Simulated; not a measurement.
# Energy of ZrAu along a strain of the cell

System: ZrAu (Cmmm, 2 atoms in the cell).
Method: DFT LDA, scalar-relativistic, plane waves, PAW, no spin polarisation.

The 7 runs differ only in the geometry, by a strain of the cell at fixed fractional positions. Against run 4, the strain is εzz = η. The structure derives from a Materials Project entry.

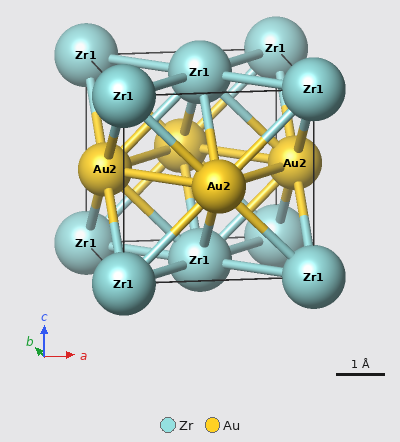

Figure 1. The structure of run 4 (ball-and-stick view of the cell 2 times as large as that of the calculation, set on its symmetry axes, seen slightly off an axis; atoms are numbered from 1 in the order of the input).

### Input of run 4
```yaml
crystal:
  lattice:
    - [3.020738601, -0.1409174557, 0.0]
    - [-0.1409174557, 3.020738601, 0.0]
    - [0.0, 0.0, 4.0404902125]
  atoms:
    - { symbol: Zr, position: [0.0, 0.0, 0.0] }
    - { symbol: Au, position: [0.5, 0.5, 0.5] }
basis:
  ecutwfc: 420
kpoints:
  mp_grid: { grid: [14, 14, 12] }
hamiltonian:
  xc: lda
  pseudopotentials: { kind: paw }
scf:
  occupations: { method: gaussian, width: 0.15 }
output:
  forces: true
  stress: true
  eigenvalues: true
```

Command:
```bash
dft run input.yaml --threads 1 --pin off --max-ram 2048MiB --backend cpu --events-out ev --progress --plain --runs-dir out
```

Run 6 differs from it as follows:
```diff
-    - [0.0, 0.0, 4.0404902125]
+    - [0.0, 0.0, 4.1483713012]
```

### Results, with one run withheld

```csv
run,strain parameter η (%),"free energy per atom, from the lowest run given (meV)",pressure (GPa)
1,−4.0000,31.83,9.05
2,−2.6700,15.41,6.06
3,−1.3300,4.86,3.30
4,0.0000,0.00,0.79
5,1.3300,0.31,−1.52
6,2.6700,?,?
7,4.0000,14.74,−5.59
```

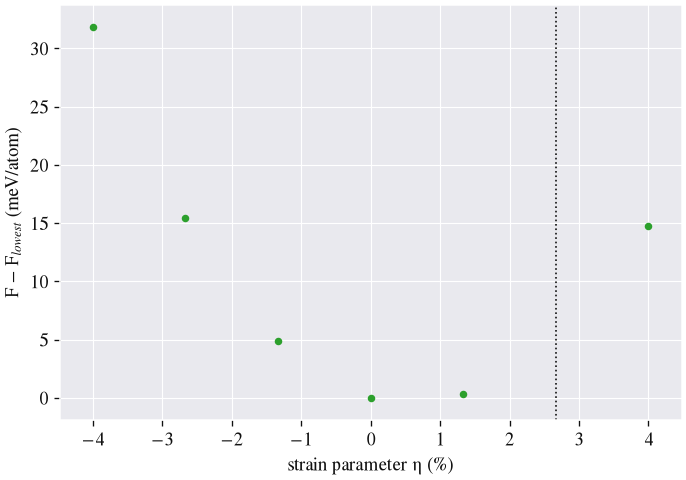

Figure 2. Free energy per atom of the runs given; the dotted line marks run 6.

Fit the runs given and predict run 6.

A cubic polynomial in the coordinate, fitted to the 6 runs given, misses them by at most 0.02 meV per atom. With x = η + 0.4450, it reads F = 1.0433 − 2.9792 x + 1.4941 x² − 0.029368 x³ (meV per atom). At run 6 it gives 5.37 meV per atom, and the run itself gives 5.40. The fit has its minimum at η = 0.5832 %.

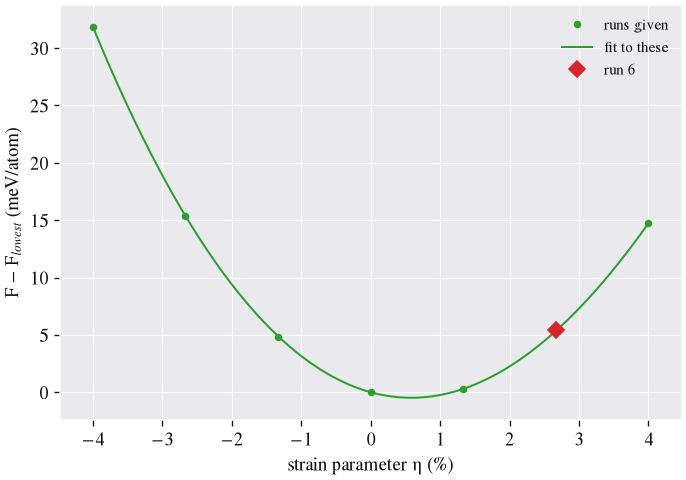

Figure 3. The fit and the withheld run.

### Output, shortened to warnings, some set-up lines, iterations and results (run 6)
```
Basis set: ecut = 420 eV, 737 PW (Γ)
Symmetry: 8 space group operations
k-points: 399 of 2352
Initial density: superposition of atomic densities (neutral atoms: chi_scale 0, normalization atom), corrected by the library's trained network
[...]
SCF iter   1: F=—  HF=-16943.526750 eV  |F-HF|=—  |Δ(HF+E_count)|=         —  Δρ=7.08e-3  dr2=9.04e-3  ethr=1.77e-3  ⟨swp⟩=4.0  Hψ=30387  notcnv=0
SCF iter   2: F=—  HF=-16943.525834 eV  |F-HF|=—  |Δ(HF+E_count)|=   9.17e-4  Δρ=3.61e-3  dr2=1.48e-3  ethr=2.92e-5  ⟨swp⟩=2.0  Hψ=13885  notcnv=0
SCF iter   3: F=—  HF=-16943.525563 eV  |F-HF|=—  |Δ(HF+E_count)|=   2.71e-4  Δρ=9.68e-4  dr2=1.39e-4  ethr=4.77e-6  ⟨swp⟩=1.0  Hψ=7932  notcnv=0
SCF iter   4: F=—  HF=-16943.525555 eV  |F-HF|=—  |Δ(HF+E_count)|=   8.09e-6  Δρ=1.54e-4  dr2=7.21e-6  ethr=4.48e-7  ⟨swp⟩=1.7  Hψ=11861  notcnv=0
SCF iter   5: F=—  HF=-16943.525551 eV  |F-HF|=—  |Δ(HF+E_count)|=   4.01e-6  Δρ=3.04e-5  dr2=3.71e-7  ethr=2.33e-8  ⟨swp⟩=2.2  Hψ=9713  notcnv=0
SCF iter   6: F=-16943.525551 eV  HF=-16943.525551 eV  |F-HF|=4.45e-9  |Δ(HF+E_count)|=   5.79e-8  Δρ=5.40e-6  dr2=1.07e-8  ethr=3.23e-10  ⟨swp⟩=4.5  Hψ=28149  notcnv=0
SCF 1 converged in 6 iterations: F = -16943.525551 eV  dr2 = 1.07e-8
SCF converged after 6 iterations
Free energy (F): -16943.525551 eV
Harris-Foulkes:  -16943.525551 eV  (|F-HF|=4.45e-9)
Internal energy: -16943.504279 eV  (E = F + TS)
E sigma→0 (E₀):  -16943.514915 eV
Entropy (-TS):   -0.021272 eV (-10.636 meV/atom)
Fermi energy:    17.964139 eV
--- Per-component energies (eV) ---
  E_band       = -321.400517
  E_kinetic    = 939.659420
  E_local      = -2570.242566  (includes V_loc(G=0)·N_el)
  E_nonlocal   = 162.362742
  E_hartree    = 1031.883666
  E_xc         = -389.115439
  E_vxc        = -468.148909  (∫ρ·V_xc dr)
  E_paw        = -12271.061780  (= ΣΔE_a)
  E_vpaw       = -448.796263  (= ΣTr[D̂ρ^β])
  E_aug_tail   = 0.001304  (compensation charges beyond the density's cutoff)
  E_ewald      = -3847.884744
  E_core_change = 0.893119  (= ΣΔE_core)
  E_smearing   = -0.021272  (= −TS)
  E_closure    = 0.000000  (closes the sum)
  Σ components = -16943.525551   (vs F -16943.525551, Δ=0.00e0)
--- Forces (eV/Å), atoms counted from 1 ---
  atom   1  Zr    -0.00000000     0.00000000     0.00000000
  atom   2  Au     0.00000000    -0.00000000    -0.00000000
  max |Σ_I F_I| component: 1.59e-28 eV/Å
--- Stress (GPa, compression-positive) ---
       -3.089169       3.107411       0.000000
        3.107411      -3.089169      -0.000000
        0.000000      -0.000000      -4.762875
  P = ⅓ Tr σ = -3.6471 GPa (-36.471 kbar)
```

Notes: Spin–orbit coupling is left out, which matters for Au.

Time and hardware: 7 timed runs behind this (LDA single point; inputs of 2 atoms) took 20 to 23 s of wall time each (median 21 s), on one thread of Arm Neoverse N1. The hosts were shared with other jobs. The program was a development build.
